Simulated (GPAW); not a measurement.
# Optical spectrum of CdS (Greenockite), level by level, part 2 of 2

Settings are changed, step by step, from a base run on CdS (Greenockite). The cell comes from an older database entry, whose edges can differ from later determinations, mostly by under a per cent.

GPAW 26.7.0; DFT, LDA, plane-wave PAW (GPAW data sets), scalar-relativistic, RPA, optical limit.

So far, electronic dielectric constant ε∞, mean over x, y and z (by symmetry where fewer were run): step 4 (dielectric function, RPA) 6.43.

The database entry behind the starting cell differs from later determinations by our own check (about 0.35 % long), so it need not match the best structure at ambient conditions.

## 8. ALDA kernel

The adiabatic LDA kernel adds short-range exchange and correlation to the response; in crystals it binds no excitons.

This step: DFT, LDA, plane-wave PAW (GPAW data sets), scalar-relativistic, linear-response TDDFT with the ALDA kernel, optical limit (GPAW 26.7.0).

File df.py:

```python
from gpaw.response.df import DielectricFunction

df = DielectricFunction('full.gpw', frequencies={'type': 'nonlinear', 'domega0': 0.03, 'omega2': 8},
                        ecut=50,
                        eta=0.15,
                        nbands=66,
                        txt='df.txt')
for direction in ['x']:
    df.get_dielectric_function(xc='ALDA', direction=direction, filename=f'df_{direction}.csv')
```

Command:

```
> OMP_NUM_THREADS=1 python df.py
```

Numbers of over 12 decimals in the logs are rounded to 6 here.

The program printed:

```text
Using integrator: PointIntegrator
NonLinearFrequencyDescriptor(from 0.000 to 46.548 eV, 456 points)
Nonperiodic BCs:  [False False False]
Using integrator: PointIntegrator
NonLinearFrequencyDescriptor(from 0.000 to 46.548 eV, 456 points)
Nonperiodic BCs:  [False False False]

Calculating chi0 body with:
    Ground state adapter containing:
    Number of spins: 1
    Number of kpoints: 864
    Number of irreducible kpoints: 100
    Number of completely occupied states: 18
    Number of partially occupied states: 18

    Linear response parametrization:
    q_c: [0.0, 0.0, 0.0]
[...]
Calculating chi0 optical extensions with:
    Ground state adapter containing:
    Number of spins: 1
    Number of kpoints: 864
    Number of irreducible kpoints: 100
    Number of completely occupied states: 18
    Number of partially occupied states: 18

    Linear response parametrization:
    Number of frequency points: 456
    Planewave cutoff: 50.0
    Number of bands: 66
    Number of planewaves: 97
    Broadening (eta): 0.15
Integrating chi0 head and wings.

Symmetries of q_c:
    Direct symmetries (Uq -> q): 6
    Indirect symmetries (TUq -> q): 6
In total 12 allowed symmetries.

100 groups of equivalent kpoints. 88.425926% reduction.

Integral kind: spectral function wings
```

The job ended after 75 s (1 thread of Arm Neoverse V2, shared host; peak memory 0.98 GiB).

This step gave:

```
electronic dielectric constant ε∞ along x                 : 6.710
main peak of Im epsilon, first axis                       : 4.494 eV
centre of weight of the strongest loss peak in the window : 16.65 eV
```

The Im ε has structure finer than the step of the table below, so its rows give means over 1 eV, whole bins alone (the curve runs from 0 to 29.5 eV). Peaks (eV: height): base run 4.5: 6.15, 5.1: 5.96, 6.6: 5.69; ALDA kernel 4.5: 6.53, 5.1: 6.18, 6.5: 5.89.

The runs together. Table of Im ε by photon energy; means over each step:

| photon energy (eV) | base run | ALDA kernel |
| --- | --- | --- |
| 1 | 0.907 | 0.953 |
| 2 | 1.77 | 1.92 |
| 3 | 2.70 | 3.05 |
| 4 | 5.13 | 5.70 |
| 5 | 5.42 | 5.65 |
| 6 | 4.96 | 5.13 |
| 7 | 4.90 | 5.06 |
| 8 | 4.52 | 4.59 |
| 9 | 2.73 | 2.73 |
| 10 | 1.85 | 1.89 |
| 11 | 1.53 | 1.58 |
| 12 | 1.17 | 1.14 |
| 13 | 0.889 | 0.887 |
| 14 | 0.860 | 0.877 |
| 15 | 0.685 | 0.680 |
| 16 | 0.562 | 0.564 |
| 17 | 0.529 | 0.527 |
| 18 | 0.480 | 0.476 |
| 19 | 0.471 | 0.473 |
| 20 | 0.425 | 0.439 |
| 21 | 0.406 | 0.412 |
| 22 | 0.362 | 0.370 |
| 23 | 0.319 | 0.325 |
| 24 | 0.298 | 0.298 |
| 25 | 0.290 | 0.281 |
| 26 | 0.289 | 0.265 |
| 27 | 0.255 | 0.229 |
| 28 | 0.220 | 0.197 |

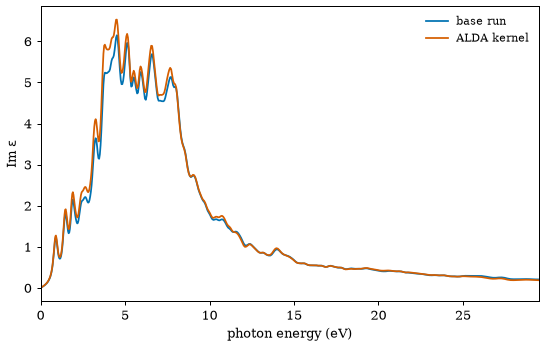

Im ε against photon energy.

ε∞ along x goes from 6.40 to 6.71 and the centre of weight of the strongest loss peak goes from 16.4 to 16.7 eV, at about the same cost with the bands' step included (this step alone took 75 s, against 68 s). The two runs hold different numbers of directions, so their times don't compare closely.

## 9. Fewer bands

Transitions reach only as high as the empty bands summed, and the bands left out also lower the static response.

This step: DFT, LDA, plane-wave PAW (GPAW data sets), scalar-relativistic, RPA, optical limit (GPAW 26.7.0).

File df.py:

```python
from gpaw.response.df import DielectricFunction

df = DielectricFunction('full.gpw', frequencies={'type': 'nonlinear', 'domega0': 0.03, 'omega2': 8},
                        ecut=50,
                        eta=0.15,
                        nbands=34,
                        txt='df.txt')
for direction in ['x']:
    df.get_dielectric_function(xc='RPA', direction=direction, filename=f'df_{direction}.csv')
```

Command:

```
> OMP_NUM_THREADS=1 python df.py
```

The program printed:

```text
Using integrator: PointIntegrator
NonLinearFrequencyDescriptor(from 0.000 to 28.002 eV, 382 points)
Nonperiodic BCs:  [False False False]
Using integrator: PointIntegrator
NonLinearFrequencyDescriptor(from 0.000 to 28.002 eV, 382 points)
Nonperiodic BCs:  [False False False]

Calculating chi0 body with:
    Ground state adapter containing:
    Number of spins: 1
    Number of kpoints: 864
    Number of irreducible kpoints: 100
    Number of completely occupied states: 18
    Number of partially occupied states: 18

    Linear response parametrization:
    q_c: [0.0, 0.0, 0.0]
[...]
Calculating chi0 optical extensions with:
    Ground state adapter containing:
    Number of spins: 1
    Number of kpoints: 864
    Number of irreducible kpoints: 100
    Number of completely occupied states: 18
    Number of partially occupied states: 18

    Linear response parametrization:
    Number of frequency points: 382
    Planewave cutoff: 50.0
    Number of bands: 34
    Number of planewaves: 97
    Broadening (eta): 0.15
Integrating chi0 head and wings.

Symmetries of q_c:
    Direct symmetries (Uq -> q): 6
    Indirect symmetries (TUq -> q): 6
In total 12 allowed symmetries.

100 groups of equivalent kpoints. 88.425926% reduction.

Integral kind: spectral function wings
```

Wall time 27 s (1 thread); peak memory 0.44 GiB.

Read-outs, printed or worked out from the files:

- electronic dielectric constant ε∞ along x: 6.318
- main peak of Im epsilon, first axis: 4.510 eV

The runs together. Table of Im ε by photon energy; read off at these points:

| photon energy (eV) | base run | fewer bands |
| --- | --- | --- |
| 0.0 | 0 | 0 |
| 2.0 | 1.93 | 1.94 |
| 4.0 | 5.25 | 5.24 |
| 4.5 | 6.13 | 6.10 |
| 5.1 | 5.90 | 5.83 |
| 6.0 | 5.16 | 4.98 |
| 6.6 | 5.69 | 5.39 |
| 7.7 | 5.13 | 4.88 |
| 8.0 | 4.87 | 4.77 |
| 10.0 | 1.80 | 1.91 |
| 12.0 | 1.10 | - |
| 14.0 | 0.939 | - |
| 16.0 | 0.551 | - |
| 18.0 | 0.466 | - |
| 20.0 | 0.420 | - |
| 22.0 | 0.361 | - |
| 24.0 | 0.302 | - |
| 26.0 | 0.294 | - |
| 28.0 | 0.214 | - |

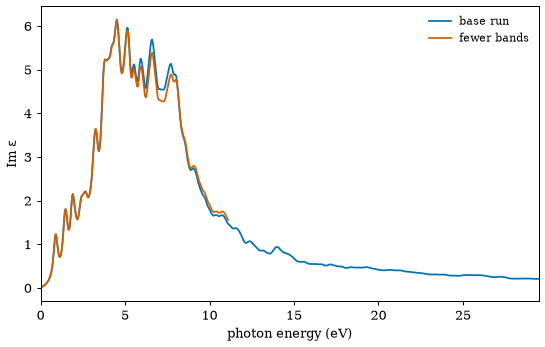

Im ε, plotted against photon energy.

ε∞ along x goes from 6.40 to 6.32, at about the same cost with the bands' step included (this step alone took 27 s, against 68 s). The two runs hold different numbers of directions, so their times don't compare closely.

## 10. Runs side by side

Missteps, static runs and runs along another axis are left out of this table.

Times include the step that made the bands; memory is that of the last step alone.

Times are for 1 thread of Arm Neoverse V2, shared host. Results by setting:

| no. | run | electronic dielectric constant ε∞ along x | time | memory (GiB) |
| --- | --- | --- | --- | --- |
| 1 | dielectric function, RPA | 6.398 | 13 min | 0.46 |
| 2 | tetrahedron sum | 7.702 | 13 min | 0.47 |
| 3 | long-range kernel, α = 0.5 with scissors of 1 eV | 6.208 | 13 min | 0.46 |
| 4 | ALDA kernel | 6.710 | 13 min | 0.98 |
| 5 | fewer bands | 6.318 | 12 min | 0.44 |

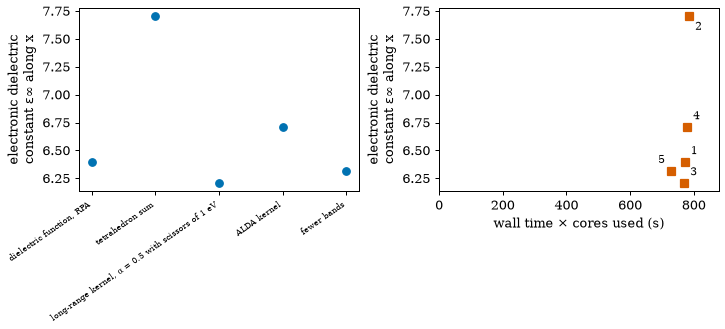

The series as plots; the last panel sets the first result against cost, with the runs numbered as in the table.

## 11. Summary of results

| Quantity | Value |
| --- | --- |
| electronic dielectric constant ε∞, mean over x, y and z (by symmetry where fewer were run) (RPA) | 6.43 |
| centre of weight of the strongest loss peak in the window, first axis | 16.4 eV |

What this shows: ε∞, missteps apart, moves most in “tetrahedron sum, E ∥ x” (+20 %), “ALDA kernel, E ∥ x” (+5 %) and “long-range kernel, α = 0.5 with scissors of 1 eV, E ∥ x” (-3 %). On the mesh the gap is 0.89 eV and the least direct gap 0.89 eV. Across the runs of step 10 the electronic dielectric constant ε∞ along x runs from 6.21 (long-range kernel, α = 0.5 with scissors of 1 eV) to 7.70 (tetrahedron sum). In the base spectrum excitons and phonon-assisted transitions are missing; LDA gaps are as a rule too small, which pulls the onset down and ε∞ up. Long-range and bootstrap kernels model the attraction of electron and hole only roughly. The curves end at 29 eV, about where the summed bands run out. In this version of GPAW the matrix elements of the optical limit are incomplete, which can lower ε − 1 by up to a tenth where first-row anions or d states rule, and shift it by more in d metals. In the base run the sum runs over mesh points 0.16 Å⁻¹ apart with no interpolation, so peaks are partly noise of the mesh; over so small a direct gap single mesh points weigh heavily, so ε∞, n and their changes from run to run can be far off.

[Machine, clock and banner lines and Python warnings are left out of the logs.]

[Logs are printed without paths, hosts, clocks, repeated set-up lines and the standing remarks that a program may print on its own settings, such as how far it seeks lower states.]

[Hosts, paths, dates, database ids (printed as entryN), source tags and the programs' standing remarks are cut or masked in the printed files.]
